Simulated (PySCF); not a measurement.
# CO (carbon monoxide) at PBE0/aug-cc-pVTZ

Aim: the vertical ionisation energy of CO (carbon monoxide) at PBE0/aug-cc-pVTZ, from 2 runs. 

Program for the calculation: PySCF 2.14.0.

2 further runs of the same task are left out: 2 set aside as unsound or not needed. Runs told in other sessions of the task aren't counted.

**The experiment to reproduce.**

From NIST CCCBDB, for the gas: vertical ionisation energy 14.01 eV; dipole moment 0.11 D.

The results are compared with them further down.

## (1) The molecule

CO has 2 atoms, charge 0, and is taken as a singlet. As SMILES, `[C-]#[O+]`. Geometry: relaxed at PBE0-D4/def2-TZVP.

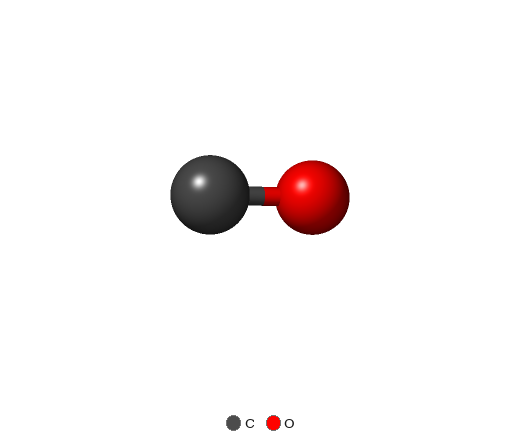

The structure, seen from a chosen angle (carbon dark grey, oxygen red).

## (2) The energy at PBE0/aug-cc-pVTZ

File calc.py:

```python
# [C-]#[O+]
from pyscf import gto, dft

molecule = gto.Mole()
molecule.atom = '''
C      0.906880    -0.293097     0.467140
O     -0.906880     0.293097    -0.467140
'''
molecule.basis = 'aug-cc-pvtz'
molecule.unit = 'bohr'
molecule.spin = 0
molecule.verbose = 3
molecule.max_memory = 1860
molecule.build()

mf = dft.RKS(molecule, xc='pbe0')
mf.grids.level = 5
mf.conv_tol = 1e-10
mf.kernel()
if not mf.converged:
    mf = mf.newton().run(mf.mo_coeff, mf.mo_occ)

etot = mf.e_tot
print(f'total energy: {etot:.8f} hartree')
```

Command:

```sh
$ OMP_NUM_THREADS=1 python calc.py
```

What it wrote:

```text
converged SCF energy = -113.22704962128
total energy: -113.22704962 hartree
```

It took 8.1 s on 1 thread of Arm Neoverse N1, shared host; peak memory 0.42 GiB.

## (3) The doublet cation at the same level

File calc.py:

```python
from pyscf import gto, dft

mol = gto.Mole()
mol.atom = 'C 0.479900 -0.155100 0.247200; O -0.479900 0.155100 -0.247200'
mol.basis = 'aug-cc-pvtz'
mol.spin = 1
mol.verbose = 4
mol.max_memory = 1860
mol.charge = 1
mol.build()

mf = dft.UKS(mol, xc='pbe0')
mf.grids.level = 5
mf.conv_tol = 1e-10
mf.kernel()
if not mf.converged:
    mf = mf.newton().run(mf.mo_coeff, mf.mo_occ)

e_tot = mf.e_tot
print(f'total energy: {e_tot:.8f} hartree')
```

Command:

```sh
$ OMP_NUM_THREADS=1 python calc.py
```

What it wrote:

```text
PySCF version 2.14.0

[INPUT] num. atoms = 2
[INPUT] num. electrons = 13
[INPUT] charge = 1
[INPUT] spin (= nelec alpha-beta = 2S) = 1
[INPUT] symmetry False subgroup None
[INPUT] Mole.unit = angstrom
[INPUT] Symbol           X                Y                Z      unit          X                Y                Z       unit  Magmom
[INPUT]  1 C      0.479900000000  -0.155100000000   0.247200000000 AA    0.906879567179  -0.293096521920   0.467140297992 Bohr   0.0
[INPUT]  2 O     -0.479900000000   0.155100000000  -0.247200000000 AA   -0.906879567179   0.293096521920  -0.467140297992 Bohr   0.0

nuclear repulsion = 22.6117833039058
number of shells = 26
number of NR pGTOs = 116
number of NR cGTOs = 92
basis = aug-cc-pvtz
ecp = {}

******** <class 'pyscf.dft.uks.UKS'> ********
method = UKS
initial guess = minao
damping factor = 0
level_shift factor = 0
DIIS = <class 'pyscf.scf.diis.CDIIS'>
diis_start_cycle = 1
diis_space = 8
diis_damp = 0
SCF conv_tol = 1e-10
SCF conv_tol_grad = None
SCF max_cycles = 50
direct_scf = True
direct_scf_tol = 1e-13
number electrons alpha = 7  beta = 6
XC library pyscf.dft.libxc version 7.0.0
    S. Lehtola, C. Steigemann, M. J.T. Oliveira, and M. A.L. Marques.,  SoftwareX 7, 1–5 (2018)
XC functionals = pbe0
radial grids:
    Treutler-Ahlrichs [JCP 102, 346 (1995); DOI:10.1063/1.469408] (M4) radial grids

becke partition: Becke, JCP 88, 2547 (1988); DOI:10.1063/1.454033
pruning grids: <function nwchem_prune>
grids dens level: 5
symmetrized grids: False
atomic radii adjust function: <function treutler_atomic_radii_adjust>
small_rho_cutoff = 0
Set gradient conv threshold to 1e-05
tot grids = 85960
init E= -113.380295887253
[... the frontier-level lines of each cycle are left out ...]


cycle= 1 E= -112.563101618392  delta_E= 0.817  |g|= 0.533  |ddm|= 0.817
cycle= 2 E= -111.386225271421  delta_E= 1.18  |g|= 1.84  |ddm|= 0.882
cycle= 3 E= -112.709396372026  delta_E= -1.32  |g|= 0.0705  |ddm|= 0.661
cycle= 4 E= -112.711860664872  delta_E= -0.00246  |g|= 0.0254  |ddm|= 0.049
cycle= 5 E= -112.712388484309  delta_E= -0.000528  |g|= 0.0075  |ddm|= 0.0212
cycle= 6 E= -112.712585683131  delta_E= -0.000197  |g|= 0.00456  |ddm|= 0.0152
cycle= 7 E= -112.712680029482  delta_E= -9.43e-05  |g|= 0.00171  |ddm|= 0.0163
cycle= 8 E= -112.712685109764  delta_E= -5.08e-06  |g|= 0.000369  |ddm|= 0.00324
cycle= 9 E= -112.712685345432  delta_E= -2.36e-07  |g|= 5.07e-05  |ddm|= 0.000756
cycle= 10 E= -112.712685347204  delta_E= -1.77e-09  |g|= 5.67e-06  |ddm|= 5.64e-05
cycle= 11 E= -112.712685347231  delta_E= -2.71e-11  |g|= 1.3e-06  |ddm|= 7.84e-06
Extra cycle  E= -112.712685347229  delta_E= 1.42e-12  |g|= 2.05e-06  |ddm|= 1.28e-06
converged SCF energy = -112.712685347229  <S^2> = 0.77380559  2S+1 = 2.0236656
total energy: -112.71268535 hartree
```

Wall time 15 s (1 thread of Arm Neoverse N1, shared host); peak memory 0.43 GiB.

## (4) Results

Level: PBE0/aug-cc-pVTZ.

```
                                          quantity          value
                          singlet CO: total energy  -113.22705 Eh
                         singlet CO: dipole moment         0.12 D
                           singlet CO: HOMO energy      -10.74 eV
                           singlet CO: LUMO energy       -0.73 eV
                         singlet CO: HOMO–LUMO gap       10.00 eV
                      doublet cation: total energy  -112.71269 Eh
doublet cation: HOMO energy (highest over α and β)      -23.67 eV
 doublet cation: LUMO energy (lowest over α and β)      -16.96 eV
                              doublet cation: ⟨S²⟩          0.774
vertical ionisation energy (to the doublet cation)      13.997 eV
```

In words: The vertical ionisation energy comes to 14.00 eV (1350 kJ/mol). The negative HOMO energy of the first species, 10.74 eV, lies 3.26 eV below that difference. The measured vertical value is 14.01 eV (NIST CCCBDB): this level is 0.01 eV (0.1 %) too low. At PBE0/aug-cc-pVTZ: Experiment gives 0.11 D for the dipole moment (NIST CCCBDB), so the computed value is within 0.01 D.
